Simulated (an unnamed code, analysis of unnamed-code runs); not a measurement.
# V_Br (site 2) in Li6MgBr8 (Fm-3m), charge 0

One charge state (0) of a vacancy in Li6MgBr8 (Fm-3m), run in a cell of 60 host atoms with 1 Br taken out.

Main program and level: unnamed code; plane-wave PAW DFT, LDA; relaxation and single points of a defect supercell.

### Step 1. Set-up

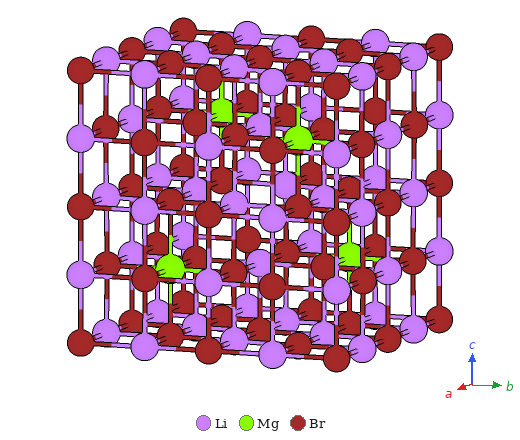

Start, viewed slightly off an axis; lithium purple, magnesium green, bromine red. Some periodic images of atoms are drawn too.

The cell holds 59 atoms: 24 Li, 4 Mg and 31 Br. Its edges and angles: a = 10.635 Å, b = 10.635 Å, c = 10.635 Å, α = 90.0°, β = 90.0°, γ = 90.0°. It derives from Li6MgBr8 (space group Fm-3m). Nearest the centre at fractional (0.250, 0.250, 0.750): Li2 at 2.66 Å, Li7 at 2.66 Å, Li13 at 2.66 Å, Li9 at 2.66 Å, Li21 at 2.66 Å, Li17 at 2.66 Å, Br54 at 3.76 Å, Br48 at 3.76 Å.

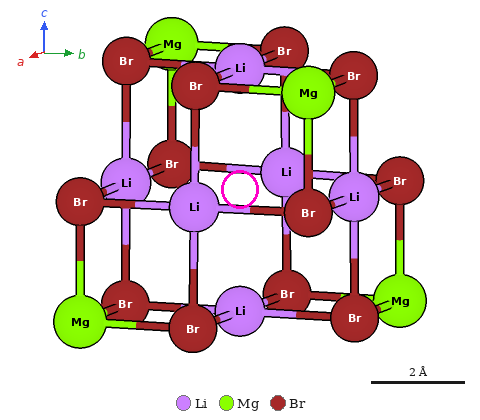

The atoms within 5 Å of the centre. A ring marks the centre wherever it is empty.

Known beforehand: the electronic dielectric constant, 3.52, and the static one, 11.03, from a response run on this crystal (DFPT, PBEsol) at that run's own cell.

The cell's shortest repeat is 10.6 Å.

The run is spin-polarised, with the moment locked to 1 μB.

### Step 2. Geometry, LDA

Each atom starts 0.08 Å or so off its site in a random direction: a symmetric start keeps its symmetry, and would miss off-centre moves and Jahn–Teller distortions. Forces are taken at the zone centre alone. The electron count is odd, so at least one spin is unpaired; this run locks the moment at 1 μB.

The input, q0_M1.relax_smeared/input.yaml:

```yaml
crystal:
  lattice:
    - [10.63463671, 0.0, 0.0]
    - [0.0, 10.63463671, 0.0]
    - [0.0, 0.0, 10.63463671]
  atoms:
    - { symbol: Li, position: [0.25, 0.0, 0.25] }
    - { symbol: Li, position: [0.25, 0.5, 0.75] }
    - { symbol: Li, position: [0.75, 0.0, 0.75] }
    - { symbol: Li, position: [0.75, 0.5, 0.25] }
    - { symbol: Li, position: [0.0, 0.25, 0.25] }
    - { symbol: Li, position: [0.0, 0.75, 0.75] }
    - { symbol: Li, position: [0.5, 0.25, 0.75] }
    - { symbol: Li, position: [0.5, 0.75, 0.25] }
    - { symbol: Li, position: [0.0, 0.25, 0.75] }
    - { symbol: Li, position: [0.0, 0.75, 0.25] }
    - { symbol: Li, position: [0.5, 0.25, 0.25] }
    - { symbol: Li, position: [0.5, 0.75, 0.75] }
    - { symbol: Li, position: [0.25, 0.0, 0.75] }
    - { symbol: Li, position: [0.25, 0.5, 0.25] }
    - { symbol: Li, position: [0.75, 0.0, 0.25] }
    - { symbol: Li, position: [0.75, 0.5, 0.75] }
    - { symbol: Li, position: [0.25, 0.25, 0.0] }
    - { symbol: Li, position: [0.25, 0.75, 0.5] }
    - { symbol: Li, position: [0.75, 0.25, 0.5] }
    - { symbol: Li, position: [0.75, 0.75, 0.0] }
    - { symbol: Li, position: [0.25, 0.25, 0.5] }
    - { symbol: Li, position: [0.25, 0.75, 0.0] }
    - { symbol: Li, position: [0.75, 0.25, 0.0] }
    - { symbol: Li, position: [0.75, 0.75, 0.5] }
    - { symbol: Mg, position: [0.0, 0.0, 0.0] }
    - { symbol: Mg, position: [0.0, 0.5, 0.5] }
    - { symbol: Mg, position: [0.5, 0.0, 0.5] }
    - { symbol: Mg, position: [0.5, 0.5, 0.0] }
    - { symbol: Br, position: [0.25, 0.25, 0.25] }
    - { symbol: Br, position: [0.25, 0.75, 0.75] }
    - { symbol: Br, position: [0.75, 0.25, 0.75] }
    - { symbol: Br, position: [0.75, 0.75, 0.25] }
    - { symbol: Br, position: [0.25, 0.25, 0.75] }
    - { symbol: Br, position: [0.25, 0.75, 0.25] }
    - { symbol: Br, position: [0.75, 0.25, 0.25] }
    - { symbol: Br, position: [0.75, 0.75, 0.75] }
    - { symbol: Br, position: [0.0, 0.2470069, 0.0] }
    - { symbol: Br, position: [0.0, 0.7470069, 0.5] }
    - { symbol: Br, position: [0.5, 0.2470069, 0.5] }
    - { symbol: Br, position: [0.5, 0.7470069, 0.0] }
    - { symbol: Br, position: [0.2529931, 0.0, 0.5] }
    - { symbol: Br, position: [0.2529931, 0.5, 0.0] }
    - { symbol: Br, position: [0.7529931, 0.0, 0.0] }
    - { symbol: Br, position: [0.7529931, 0.5, 0.5] }
    - { symbol: Br, position: [0.2470069, 0.0, 0.0] }
    - { symbol: Br, position: [0.2470069, 0.5, 0.5] }
    - { symbol: Br, position: [0.7470069, 0.0, 0.5] }
    - { symbol: Br, position: [0.7470069, 0.5, 0.0] }
    - { symbol: Br, position: [0.0, 0.0, 0.7529931] }
    - { symbol: Br, position: [0.0, 0.5, 0.2529931] }
    - { symbol: Br, position: [0.5, 0.0, 0.2529931] }
    - { symbol: Br, position: [0.5, 0.5, 0.7529931] }
    - { symbol: Br, position: [0.0, 0.0, 0.2470069] }
    - { symbol: Br, position: [0.0, 0.5, 0.7470069] }
    - { symbol: Br, position: [0.5, 0.0, 0.7470069] }
    - { symbol: Br, position: [0.5, 0.5, 0.2470069] }
    - { symbol: Br, position: [0.0, 0.2529931, 0.5] }
    - { symbol: Br, position: [0.0, 0.7529931, 0.0] }
    - { symbol: Br, position: [0.5, 0.2529931, 0.0] }
    - { symbol: Br, position: [0.5, 0.7529931, 0.5] }
  supercell: [1, 1, 1]
  defects: [{ vacancy: 32 }]
basis:
  ecutwfc: 420
  xc_grid: 2
hamiltonian:
  xc: lda
kpoints:
  mp_grid: { grid: [1, 1, 1] }
magnetization:
  spin_polarized: true
  initial_magnetization: 1
  spin_locking: { lock_magnetization: hard }
scf:
  occupations: { method: fermi_dirac, width: 0.01 }
  max_iter: 100
output:
  forces: true
  charged_corrections: { epsilon: 3.52, static_epsilon: 11.03 }
relax:
  f_tol: 0.01
  max_steps: 80
  random_displacement: { amplitude: 0.08, seed: 7 }
checkpoint:
  write: "../q0_M1.relax_smeared.run"
  compress: false
  write_wavefunctions: true
  write_every: 100000
```

Run with:

```console
$ dft run input.yaml --threads 4 --pin off --max-ram 7536MiB --backend cpu --events-out ev --progress --plain --runs-dir out
```

Numbers of over 12 decimals in the logs are rounded to 6 here.

The log of the run:

```text
[... repeated set-up lines and file paths are left out, and long positions are rounded to six places ...]
Engine: dft, x86_64-unknown-linux-gnu
Pseudopotentials: kind: paw
Pseudopotential: Li, paw, valence charge 3, recommended cutoff 420 eV (normal), Li.paw
Pseudopotential: Mg, paw, valence charge 10, recommended cutoff 420 eV (normal), Mg.paw
Pseudopotential: Br, paw, valence charge 7, recommended cutoff 420 eV (normal), Br.paw
Functional definition: SPW92
  exchange = slater_x
  correlation = pw_c
Crystal: 59 atoms, lattice volume = 1202.730 Å³
Basis set: ecut = 420 eV, 23583 PW (Γ), exchange–correlation on 144×144×144 points (8 copies of the dense FFT grid, shifted against one another)
Bands: 224, of which v1, the nominal top of the filled ones, is band 165 counted from 1 (164 counted from 0)
Symmetry: 1 space group operations
k-points: 1
Non-local potential: Li, projectors of the file, l = 0: 3, l = 1: 2, l = 2: 1
Non-local potential: Mg, projectors of the file, l = 0: 3, l = 1: 2, l = 2: 1
Non-local potential: Br, projectors of the file, l = 0: 2, l = 1: 2, l = 2: 2
PAW form: soft (Blöchl's): semilocal exchange-correlation on the pseudo side does not see the compensation charge
PAW frozen core: Mg, regenerated for the run's functional, and the local potential with it (the file was generated under x = pbe(κ = 0.804, μ = 0.219515), c = pbe(β = 0.066725))
PAW frozen core: Br, regenerated for the run's functional, and the local potential with it (the file was generated under x = pbe(κ = 0.804, μ = 0.219515), c = pbe(β = 0.066725))
PAW one-centre angular grid: Li, 110 points (default); XC on 64 Gauss nodes
PAW one-centre angular grid: Mg, 110 points (default); XC on 64 Gauss nodes
PAW one-centre angular grid: Br, 110 points (default); XC on 64 Gauss nodes
Initial density: superposition of atomic densities (chi_scale 0.1, normalization cell, long waves kept (reshape's long-wave potential 0.18 eV rms))
Starting moments: Σ|m| = 1 μB on 59 of 59 sites
Initial wavefunctions: pseudopotential atomic-orbital guess
Functional: x = slater, c = lda
SCF iter   1: F=—  HF=-96052.277786 eV  |F-HF|=—  |Δ(HF+E_count)|=         —  Δρ=1.82e-2 (↑1.67e-2 ↓1.82e-2)  dr2=2.30e1  dr2_m=3.90e-2  M=1.000 μB ∫|m|=1.006 μB  β_m=0.30  ethr=3.10e-3  ⟨swp⟩=7.0  Hψ=2042  notcnv=0  defer=90
preconditioner: auto → Resta (q_TF=auto, 2.198 Å⁻¹)  ε∞=3.8  [insulator: Δε(μ)=0.937 eV  Ē_g=8.755 eV  σ=0.010 eV  W_gap=1.00  n_scr=202 (ndim 8)  ℏωp=14.6 eV  f_vac=0.000  D(μ)=0.00/eV (n_scr^D=0)  ε∞_Penn≈3.8]
spin=Collinear: Resta preconditioning applied to the charge; magnetization (m = ρ↑ − ρ↓) channel mixes plain (no charge-response kernel on spin).
SCF iter   2: F=—  HF=-96047.774486 eV  |F-HF|=—  |Δ(HF+E_count)|=    4.50e0  Δρ=1.24e-2 (↑1.13e-2 ↓1.24e-2)  dr2=1.04e1  dr2_m=2.02e-2  M=1.000 μB ∫|m|=1.007 μB  β_m=0.60  ethr=3.10e-3  ⟨swp⟩=3.0  Hψ=537  notcnv=0  defer=108
SCF iter   3: F=—  HF=-96044.598829 eV  |F-HF|=—  |Δ(HF+E_count)|=    3.18e0  Δρ=2.21e-3 (↑2.13e-3 ↓2.21e-3)  dr2=3.60e-1  dr2_m=2.69e-4  M=1.000 μB ∫|m|=1.020 μB  β_m=0.80  ethr=3.10e-3  ⟨swp⟩=4.0  Hψ=693  notcnv=0  defer=108
SCF iter   4: F=—  HF=-96044.503382 eV  |F-HF|=—  |Δ(HF+E_count)|=   9.54e-2  Δρ=7.03e-4 (↑7.03e-4 ↓7.02e-4)  dr2=7.19e-2  dr2_m=1.38e-6  M=1.000 μB ∫|m|=1.023 μB  β_m=0.76  ethr=1.09e-4  ⟨swp⟩=3.0  Hψ=867  notcnv=0  defer=108
SCF iter   5: F=—  HF=-96044.484182 eV  |F-HF|=—  |Δ(HF+E_count)|=   1.92e-2  Δρ=1.78e-4 (↑1.67e-4 ↓1.78e-4)  dr2=3.46e-3  dr2_m=4.63e-6  M=1.000 μB ∫|m|=1.023 μB  β_m=0.88  ethr=2.19e-5  ⟨swp⟩=3.0  Hψ=549  notcnv=0  defer=108
SCF iter   6: F=—  HF=-96044.484767 eV  |F-HF|=—  |Δ(HF+E_count)|=   5.85e-4  Δρ=4.37e-5 (↑4.28e-5 ↓4.37e-5)  dr2=1.78e-4  dr2_m=2.37e-7  M=1.000 μB ∫|m|=1.022 μB  β_m=0.93  ethr=1.05e-6  ⟨swp⟩=2.5  Hψ=678  notcnv=0  defer=108
SCF iter   7: F=—  HF=-96044.485594 eV  |F-HF|=—  |Δ(HF+E_count)|=   8.27e-4  Δρ=1.04e-5 (↑1.04e-5 ↓1.03e-5)  dr2=1.08e-5  dr2_m=4.03e-9  M=1.000 μB ∫|m|=1.022 μB  β_m=0.96  ethr=5.40e-8  ⟨swp⟩=2.0  Hψ=723  notcnv=0  defer=108
SCF iter   8: F=-96044.485593 eV  HF=-96044.485593 eV  |F-HF|=1.66e-7  |Δ(HF+E_count)|=   6.93e-7  Δρ=2.57e-6 (↑2.57e-6 ↓2.53e-6)  dr2=4.27e-7  dr2_m=7.98e-11  M=1.000 μB ∫|m|=1.022 μB  ethr=7.60e-10  ⟨swp⟩=4.5  Hψ=1302  notcnv=0
SCF 1 converged in 8 iterations: F = -96044.485593 eV  dr2 = 4.27e-7
  greatest PAW one-centre occupation: 1.000 electrons in one spin orbital (limit 2), on the Mg atom at site 27 (counted from 0), in its partial waves of l = 0
relax step   1: F+E_penalty+E_count = -96044.48559330 eV  Δ(F+E_penalty+E_count) = +0.000e0 eV  max|allowed force component| = 5.941e-1 eV/Å  Δτ_max = 0.0000 Å  (8 SCF iters, dr2 threshold 2.50e-6 eV, accepted)
[... the SCF cycles and remarks between the steps are left out from here to the last step ...]
relax step   2: F+E_penalty+E_count = -96044.82148718 eV  Δ(F+E_penalty+E_count) = -3.359e-1 eV  max|allowed force component| = 2.929e-1 eV/Å  Δτ_max = 0.1929 Å  (6 SCF iters, dr2 threshold 2.21e-5 eV, accepted)
relax step   3: F+E_penalty+E_count = -96045.03701321 eV  Δ(F+E_penalty+E_count) = -2.155e-1 eV  max|allowed force component| = 1.156e-2 eV/Å  Δτ_max = 0.1146 Å  (6 SCF iters, dr2 threshold 5.36e-6 eV, accepted)
relax step   4: F+E_penalty+E_count = -96045.03701330 eV  Δ(F+E_penalty+E_count) = -8.383e-8 eV  max|allowed force component| = 1.148e-2 eV/Å  Δτ_max = 0.0000 Å  (3 SCF iters, accepted)
SCF iter   1: F=—  HF=-96045.038204 eV  |F-HF|=—  |Δ(HF+E_count)|=         —  Δρ=2.97e-4 (↑2.57e-4 ↓2.97e-4)  dr2=3.13e-3  dr2_m=1.21e-5  M=1.000 μB ∫|m|=1.023 μB  β_m=0.30  ethr=7.81e-6  ⟨swp⟩=6.0  Hψ=1124  notcnv=0  defer=108
SCF iter   2: F=—  HF=-96045.037775 eV  |F-HF|=—  |Δ(HF+E_count)|=   4.29e-4  Δρ=2.09e-4 (↑1.80e-4 ↓2.09e-4)  dr2=1.52e-3  dr2_m=6.27e-6  M=1.000 μB ∫|m|=1.023 μB  β_m=0.65  ethr=9.51e-7  ⟨swp⟩=1.0  Hψ=516  notcnv=0  defer=108
SCF iter   3: F=—  HF=-96045.037406 eV  |F-HF|=—  |Δ(HF+E_count)|=   3.69e-4  Δρ=1.79e-5 (↑1.68e-5 ↓1.79e-5)  dr2=1.79e-5  dr2_m=1.81e-8  M=1.000 μB ∫|m|=1.023 μB  β_m=0.79  ethr=4.61e-7  ⟨swp⟩=2.0  Hψ=619  notcnv=0  defer=108
SCF iter   4: F=—  HF=-96045.038285 eV  |F-HF|=—  |Δ(HF+E_count)|=   8.79e-4  Δρ=4.60e-6 (↑4.02e-6 ↓4.60e-6)  dr2=7.14e-7  dr2_m=5.54e-9  M=1.000 μB ∫|m|=1.023 μB  β_m=0.90  ethr=5.44e-9  ⟨swp⟩=2.0  Hψ=575  notcnv=0  defer=108
iter 5 did not close the SCF: its close was put off for a magnetic moment that had not settled (scf_convergence_deferred on its scf_iter line)
SCF iter   5: F=-96045.038285 eV  HF=-96045.038285 eV  |F-HF|=1.30e-9  |Δ(HF+E_count)|=   2.47e-7  Δρ=8.67e-7 (↑7.44e-7 ↓8.67e-7)  dr2=2.68e-8  dr2_m=3.57e-10  M=1.000 μB ∫|m|=1.023 μB  β_m=0.93  ethr=3.04e-11  ⟨swp⟩=4.0  Hψ=1375  notcnv=0
SCF iter   6: F=-96045.038285 eV  HF=-96045.038285 eV  |F-HF|=1.60e-10  |Δ(HF+E_count)|=   6.61e-9  Δρ=1.53e-7 (↑1.43e-7 ↓1.53e-7)  dr2=1.30e-9  dr2_m=9.95e-12  M=1.000 μB ∫|m|=1.023 μB  ethr=8.13e-12  ⟨swp⟩=1.0  Hψ=1123  notcnv=0
SCF 5 converged in 6 iterations: F = -96045.038285 eV  dr2 = 1.30e-9
relax step   5: F+E_penalty+E_count = -96045.03828492 eV  Δ(F+E_penalty+E_count) = -1.272e-3 eV  max|allowed force component| = 1.207e-3 eV/Å  Δτ_max = 0.0150 Å  (6 SCF iters, accepted)
NSCF: frozen V_eff on 1 k-points
the band table was solved once a step of the walk had ended and its energy, with any forces and stress, was formed, with the checks that follow a solve (2330 applications of the Hamiltonian). They found nothing against the state; [...]
SCF converged after 6 iterations
Stability checked in part: among states of this total moment the steps that led to this state did not find it unstable. No probe was made; neither looks for a lower state of another moment (fixed_total_moment; see scf.lower_state_search)
Magnetization: 1.0000 μB (165.0000 up, 164.0000 down)
Absolute magnetization: 1.0242 μB (∫|ρ↑−ρ↓|, with the PAW one-centre terms)
Spin contamination: 0.0009 ħ² per cell (⟨S²⟩ above its minimum at these occupations)
Per-site moments (μB) at R_I (Å): [(0.00234886, 1.094097), (0.023131, 1.089066), (0.00234841, 1.093940), [... 56 left out ...]
Free energy (F): -96045.038285 eV
Harris-Foulkes:  -96045.038285 eV  (|F-HF|=1.60e-10)
Internal energy: -96045.038285 eV  (E = F + TS)
E sigma→0 (E₀):  -96045.038285 eV
Fermi energy:    6.465394 (↑ 6.732619, ↓ 4.678214) eV
--- Per-component energies (eV) ---
  E_band       = -3904.215222
  E_kinetic    = 5026.192476
  E_local      = -16882.470834  (includes V_loc(G=0)·N_el)
  E_nonlocal   = 1824.417202
  E_hartree    = 5336.920048
  E_xc         = -8504.768871
  E_vxc        = -3778.500177  (∫ρ·V_xc dr)
  E_paw        = -68511.060116  (= ΣΔE_a)
  E_vpaw       = -767.694739  (= ΣTr[D̂ρ^β])
  E_aug_tail   = 0.000398  (compensation charges beyond the density's cutoff)
  E_ewald      = -14341.272355
  E_core_change = 7.003768  (= ΣΔE_core)
  E_smearing   = -0.000000  (= −TS)
  E_closure    = 0.000000  (closes the sum)
  Σ components = -96045.038285   (vs F -96045.038285, Δ=0.00e0)
--- Forces (eV/Å), atoms counted from 1 ---
  atom   1  Li     0.00073471     0.00024547    -0.00060746
  atom   2  Li    -0.00031877     0.00111973    -0.00027131
  [... 4 atoms left out ...]
  atom   7  Li    -0.00092151     0.00051613     0.00038133
  [... 1 atom left out ...]
  atom   9  Li    -0.00116851    -0.00053192    -0.00020690
  [... 3 atoms left out ...]
  atom  13  Li     0.00093134     0.00093584    -0.00000758
  [... 3 atoms left out ...]
  atom  17  Li    -0.00028002    -0.00003464    -0.00022185
  [... 3 atoms left out ...]
  atom  21  Li     0.00015789     0.00007815     0.00077950
  [... 14 atoms left out ...]
  atom  36  Br    -0.00028723    -0.00008360    -0.00051549
  [... 3 atoms left out ...]
  atom  40  Br    -0.00018322    -0.00039050    -0.00063436
  [... 7 atoms left out ...]
  atom  48  Br     0.00047450    -0.00043015     0.00026941
  [... 5 atoms left out ...]
  atom  54  Br     0.00049657     0.00017677    -0.00020877
  [... 5 atoms left out ...]
  max |Σ_I F_I| component: 4.43e-6 eV/Å
--- Band table (eV) ---
  k-point 0 ↑: bands = ["-70.7790", "-70.7789", "-70.7789", "-70.7787", [... 216 left out ...] "11.1615", "11.1623", "11.2485", "11.3221"]
  k-point 0 ↓: bands = ["-70.7789", "-70.7789", "-70.7788", "-70.7786", [... 216 left out ...] "11.1973", "11.1982", "11.2572", "11.3310"]
--- Relaxed structure (5 steps of the walk, 5 accepted, 0 SCFs on fresh bases) ---
  F+E_penalty+E_count = -96045.03828492 eV   max|allowed force component| = 1.207e-3 eV/Å
  atoms:
    - { symbol: Li, position: [0.250464, -0.000463, 0.249742] }
    - { symbol: Li, position: [0.250675, 0.497959, 0.749671] }
    [... 4 atoms left out ...]
    - { symbol: Li, position: [0.500116, 0.248855, 0.749673] }
    [... 1 atom left out ...]
    - { symbol: Li, position: [0.001603, 0.249027, 0.749657] }
    [... 3 atoms left out ...]
    - { symbol: Li, position: [0.250507, -0.000550, 0.749685] }
    [... 3 atoms left out ...]
    - { symbol: Li, position: [0.250723, 0.248875, -0.001050] }
    [... 3 atoms left out ...]
    - { symbol: Li, position: [0.250610, 0.248972, 0.500278] }
    [... 14 atoms left out ...]
    - { symbol: Br, position: [0.002425, 0.246295, -0.002067] }
    [... 3 atoms left out ...]
    - { symbol: Br, position: [0.253264, 0.000722, 0.501460] }
    [... 7 atoms left out ...]
    - { symbol: Br, position: [0.002325, 0.000742, 0.752321] }
    [... 5 atoms left out ...]
    - { symbol: Br, position: [0.498818, 0.000657, 0.747011] }
    [... 5 atoms left out ...]
```

Run time: 30 s. Hardware: 4 threads of Intel Xeon Platinum 8488C (Sapphire Rapids), shared host; peak memory 1.7 GiB.

Relaxation path:

| step | energy less that of the first step (eV) | largest force component (eV/Å) |
| --- | --- | --- |
| 1 | 0.0000 | 0.5941 |
| 2 | -0.3359 | 0.2929 |
| 3 | -0.5514 | 0.0116 |
| 4 | -0.5514 | 0.0115 |
| 5 | -0.5527 | 0.0012 |

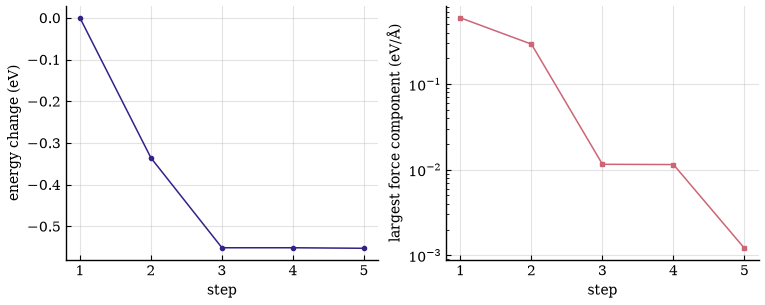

Energy and largest force along the relaxation.

The atoms that moved most (Å, from the sites as typed, ahead of the random displacement, the mean shift of all atoms taken out):

| atom | dx | dy | dz | length |
| --- | --- | --- | --- | --- |
| Br40 | -0.004 | 0.019 | 0.019 | 0.027 |
| Br38 | -0.019 | 0.004 | 0.019 | 0.027 |
| Br41 | -0.003 | -0.019 | -0.018 | 0.027 |
| Br36 | 0.019 | 0.004 | -0.018 | 0.027 |
| Br51 | -0.018 | -0.019 | -0.003 | 0.027 |
| Br54 | -0.019 | 0.018 | 0.004 | 0.027 |
| Br48 | 0.018 | 0.019 | -0.003 | 0.027 |
| Br56 | 0.019 | -0.003 | 0.018 | 0.026 |

The largest force component ends at 0.0012 eV/Å, within the tolerance of 0.01 eV/Å. The energy fell by 0.55 eV, counted from the randomly displaced start.

The atoms nearest to the centre after the run:

| atom | distance (Å) |
| --- | --- |
| Li2 | 2.637 |
| Li9 | 2.642 |
| Li17 | 2.648 |
| Li21 | 2.656 |
| Li7 | 2.660 |
| Li13 | 2.665 |
| Br53 | 3.721 |
| Br41 | 3.723 |
| Br36 | 3.726 |
| Br45 | 3.729 |
| Br51 | 3.730 |
| Br56 | 3.732 |
| Br58 | 3.736 |
| Br48 | 3.737 |
| Br44 | 3.740 |
| Br38 | 3.740 |

[end of part 1 of 2]

[Logs are printed without paths, hosts, clocks, repeated set-up lines and the standing remarks that a program may print on its own settings, such as how far it seeks lower states.]

[Hosts, paths, dates, database ids (printed as entryN), source tags and the programs' standing remarks are cut or masked in the printed files.]

[A defect's name tells the site on which it was built; relaxed atoms can leave that site.]

[For some hosts the program warned that the k-mesh of the response run may be too coarse for force constants and the static dielectric constant; such warnings are not shown here.]
